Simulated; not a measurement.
**YIn3: elastic constants**

This session takes YIn3 and sets out to relax to small forces and stress and compute the elastic constants.

Program: an electronic-structure code. Level of theory: DFT PBE, scalar-relativistic, plane waves, PAW. These are calculated values, not measurements.

1 further run of the same task is left out (set aside as unsound or not needed).

### 1 The structure to begin with

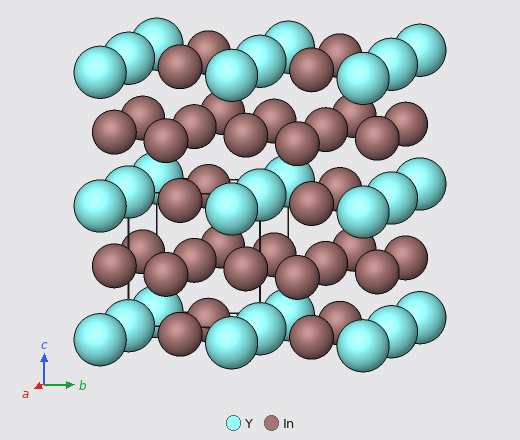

Start, viewed slightly off an axis; yttrium teal, indium brown. 2×2×2 cells are drawn. Atoms on the faces are drawn again on the opposite ones.

As a file:

```xyz
4
Lattice="4.6518 0.0000 0.0000 0.0000 4.6518 0.0000 0.0000 0.0000 4.6518" Properties=species:S:1:pos:R:3 pbc="T T T"
Y     0.0000    0.0000    0.0000
In    0.0000    2.3259    2.3259
In    2.3259    0.0000    2.3259
In    2.3259    2.3259    0.0000
```

This cell was relaxed beforehand with the same method: volume 25.16 Å³/atom, gap on the mesh none (metal).

### 2 Relaxing to 0.001 eV/Å, with the smearing for a metal

Response runs need a geometry at rest under their own mesh and occupations; hence this stricter relaxation.

Input file input.yaml:

```yaml
crystal:
  lattice:
    - [4.6517672451, 0.0, 0.0]
    - [0.0, 4.6517672451, 0.0]
    - [0.0, 0.0, 4.6517672451]
  atoms:
    - { symbol: "Y", position: [0.0, 0.0, 0.0] }
    - { symbol: In, position: [0.0, 0.5, 0.5] }
    - { symbol: In, position: [0.5, 0.0, 0.5] }
    - { symbol: In, position: [0.5, 0.5, 0.0] }
basis:
  ecutwfc: 420
kpoints:
  mp_grid: { grid: [10, 10, 10] }
hamiltonian:
  xc: pbe
scf:
  occupations: { method: fermi_dirac, width: 0.15 }
output:
  forces: true
  stress: true
  eigenvalues: true
relax:
  adjacent_minimum: "off"
  f_tol: 0.001
  max_steps: 60
  cell: { stress_tol: 0.01 }
```

Command:

```console
dft run input.yaml --threads 2 --pin off --max-ram 5120MiB --backend cpu --events-out ev --progress --plain --runs-dir out
```

Log (excerpt; [...] marks lines left out):

```text
Warning: RAYON_NUM_THREADS=2 ignored (pool sized by the plan → 2); use --threads N
band count auto-derived: 31 (N_el = 50.0; filled up to band 25; 30 by the electrons, moments and atoms)
[...]
Pseudopotentials: kind: paw
Pseudopotential: Y, paw, valence charge 11, recommended cutoff 420 eV (normal), Y.paw
Pseudopotential: In, paw, valence charge 13, recommended cutoff 420 eV (normal), In.paw
Functional definition: PBE
[...]
Crystal: 4 atoms, lattice volume = 100.659 Å³
Basis set: ecut = 420 eV, 1935 PW (Γ), exchange–correlation on 64×64×64 points (8 copies of the dense FFT grid, shifted against one another)
Bands: 31, of which v1, the nominal top of the filled ones, is band 25 counted from 1 (24 counted from 0)
Symmetry: 48 space group operations
Space group: Pm-3m (ITA 221), of the structure as read, at distance tolerance 4.7e-5 Å
k-points: 56 of 1000
[...]
SCF iter   1: F=—  HF=-20643.999500 eV  |F-HF|=—  |Δ(HF+E_count)|=         —  Δρ=2.32e-3  dr2=1.99e-2  ethr=1.77e-3  ⟨swp⟩=5.9  Hψ=6954  notcnv=0
[...]
relax step   1: F+E_penalty+E_count = -20643.99481087 eV  Δ(F+E_penalty+E_count) = +0.000e0 eV  max|allowed force component| = 4.562e-29 eV/Å  Δτ_max = 0.0000 Å  P = +0.110 GPa  Ω = 100.659 Å³  (6 SCF iters, dr2 threshold 1.00e-7 eV, accepted)
[...]
SCF converged after 5 iterations
Free energy (F): -20643.994871 eV
[...]
E sigma→0 (E₀):  -20643.929212 eV
Entropy (-TS):   -0.131318 eV (-32.829 meV/atom)
Fermi energy:    11.333005 eV
[...]
--- Forces (eV/Å), atoms counted from 1 ---
  atom   1  Y      0.00000000     0.00000000    -0.00000000
  atom   2  In    -0.00000000     0.00000000     0.00000000
  atom   3  In    -0.00000000    -0.00000000    -0.00000000
  atom   4  In     0.00000000    -0.00000000     0.00000000
[...]
--- Stress (GPa, compression-positive) ---
       -0.000315      -0.000000      -0.000000
       -0.000000      -0.000315       0.000000
       -0.000000       0.000000      -0.000315
  P = ⅓ Tr σ = -0.0003 GPa (-0.003 kbar)
--- Band table (eV; the first three rows and the last of 56) ---
[...]
--- Relaxed structure (3 steps of the walk, 3 accepted, 1 SCFs on fresh bases) ---
  F+E_penalty+E_count = -20643.99487066 eV   max|allowed force component| = 1.906e-29 eV/Å   (the final SCF, on the basis selected at the relaxed cell)
  cell:  # Å, volume = 100.8654 Å³
    - [4.654939945827485, 4.5339600774116175e-34, 3.209883240645393e-35]
    - [4.5339600774116175e-34, 4.654939945827485, 0.0]
    - [3.209883240645393e-35, 0.0, 4.654939945827485]
  atoms:
    - { symbol: Y, position: [-2.270338814527443e-40, -9.048439482695496e-42, 3.290338848735665e-42] }
    - { symbol: In, position: [1.085814106837822e-40, 0.5, 0.5] }
    - { symbol: In, position: [0.5, -2.2209827837949047e-41, 0.5] }
    - { symbol: In, position: [0.5, 0.5, 9.871033804470832e-42] }
```

Run time: 49 s. Hardware: 2 threads of an x86-64 CPU, shared host; peak memory 0.49 GiB.

The steps of the relaxation:

| step | E - E(step 1) (eV/cell) | largest force component (eV/Å) | pressure (GPa) | volume (Å³) |
| --- | --- | --- | --- | --- |
| 1 | 0.0000 | 0.0000 | 0.11 | 100.66 |
| 2 | 0.0000 | 0.0000 | -0.04 | 100.94 |
| 3 | 0.0000 | 0.0000 | 0.00 | 100.87 |
| 4 | -0.0001 | 0.0000 | 0.00 | 100.87 |

Step 1 is the start. Step 4 repeats the geometry before it on a plane-wave basis chosen anew for that cell, so its energy need not be comparable with the rows above.

|  | before | after | change |
| --- | --- | --- | --- |
| a (Å) | 4.652 | 4.655 | +0.1 % |
| b (Å) | 4.652 | 4.655 | +0.1 % |
| c (Å) | 4.652 | 4.655 | +0.1 % |
| volume (Å³/atom) | 25.16 | 25.22 | +0.2 % |
| shortest distance (Å) | 3.289 | 3.292 | +0.1 % |
| space group (0.01 Å) | Pm-3m | Pm-3m | same |

Forces and stress were held to the start's 48 operations: a distortion of lower symmetry was not tested.

### 3 Strained cells: the elastic tensor

Changes to input.yaml since step 2:

```diff
@@ -2,5 +2,5 @@
   lattice:
-    - [4.6517672451, 0.0, 0.0]
-    - [0.0, 4.6517672451, 0.0]
-    - [0.0, 0.0, 4.6517672451]
+    - [4.6549399458, 0.0, 0.0]
+    - [0.0, 4.6549399458, 0.0]
+    - [0.0, 0.0, 4.6549399458]
   atoms:
@@ -22,6 +22,5 @@
   eigenvalues: true
-relax:
-  adjacent_minimum: "off"
-  f_tol: 0.001
-  max_steps: 60
-  cell: { stress_tol: 0.01 }
+elastic:
+  mode: relaxed_ion
+  amplitude: 0.005
+  stencil: two_point
```

Command:

```console
dft run input.yaml --threads 2 --pin off --max-ram 5120MiB --backend cpu --events-out ev --progress --plain --runs-dir out
```

Log (excerpt; [...] marks lines left out):

```text
Warning: RAYON_NUM_THREADS=2 ignored (pool sized by the plan → 2); use --threads N
band count auto-derived: 33 (N_el = 50.0; filled up to band 25; 30 by the electrons, moments and atoms)
[...]
[... 4 set-up lines as earlier in the session ...]
[...]
Crystal: 4 atoms, lattice volume = 100.865 Å³
Basis set: ecut = 420 eV, 1935 PW (Γ), exchange–correlation on 64×64×64 points (8 copies of the dense FFT grid, shifted against one another)
Bands: 33, of which v1, the nominal top of the filled ones, is band 25 counted from 1 (24 counted from 0)
[... 2 set-up lines as earlier in the session ...]
k-points: 56 of 1000
[...]
  moduli (Voigt/Reuss/Hill, GPa): K = 53.55/53.55/53.55   G = 25.86/25.76/25.81   E = 66.71   ν = 0.292
  mechanically stable: yes (min eigenvalue of sym C = 27.13 GPa)
  strain η (Voigt 11):  stress-route row diagonal C_11 = 85.48 GPa, energy-path curvature d²(F+E_count+ΔE)/dδ²/Ω₀ = 85.49 GPa
         δ    σ_11 (GPa)             F (eV)   n_scf  n_hpsi   n_pw
    -5.000e-3      -0.4353      -20643.9941924      10   88208   1984   relax 0 steps, max|allowed force component| 1.77e-29 eV/Å
     5.000e-3       0.4195      -20643.9942071       7   65981   2004   relax 0 steps, max|allowed force component| 9.96e-30 eV/Å
  strain η (Voigt 23):  stress-route row diagonal C_44 = 27.13 GPa, energy-path curvature d²(F+E_count+ΔE)/dδ²/Ω₀ = 27.13 GPa
         δ    σ_23 (GPa)             F (eV)   n_scf  n_hpsi   n_pw
    -5.000e-3      -0.1356      -20643.9946594       8  117853   1994   relax 0 steps, max|allowed force component| 3.83e-29 eV/Å
     5.000e-3       0.1356      -20643.9946594       7   94141   1994   relax 0 steps, max|allowed force component| 2.47e-29 eV/Å
```

Wall time 2.8 min (2 threads of an x86-64 CPU, shared host); peak memory 0.77 GiB.

What follows for a polycrystal (Hill averages; density 7.134 g/cm³):

| quantity | value |
| --- | --- |
| bulk modulus B | 53.5 GPa |
| shear modulus G | 25.8 GPa |
| B/G | 2.07 |
| universal anisotropy index | 0.02 |
| sound speeds v_l, v_t | 3511, 1902 m/s |
| Debye temperature Θ | 215 K |

### 4 Summary of results

| quantity | value |
| --- | --- |
| C11, C12, C44 (relaxed-ion) | 85, 38, 27 GPa |
| B, G, E (Hill) (relaxed-ion) | 54, 26, 67 GPa |
| Poisson ratio (relaxed-ion) | 0.29 |
| Debye temperature | 215 K |

**Reading.** The tensor is positive definite (least eigenvalue 27 GPa), so the crystal resists every homogeneous strain. B/G = 2.07 lies over 1.75, which by Pugh's rule of thumb suggests ductile behaviour; the elastic response is close to isotropic. In a metal such response values depend on mesh and smearing, which were not converged here.
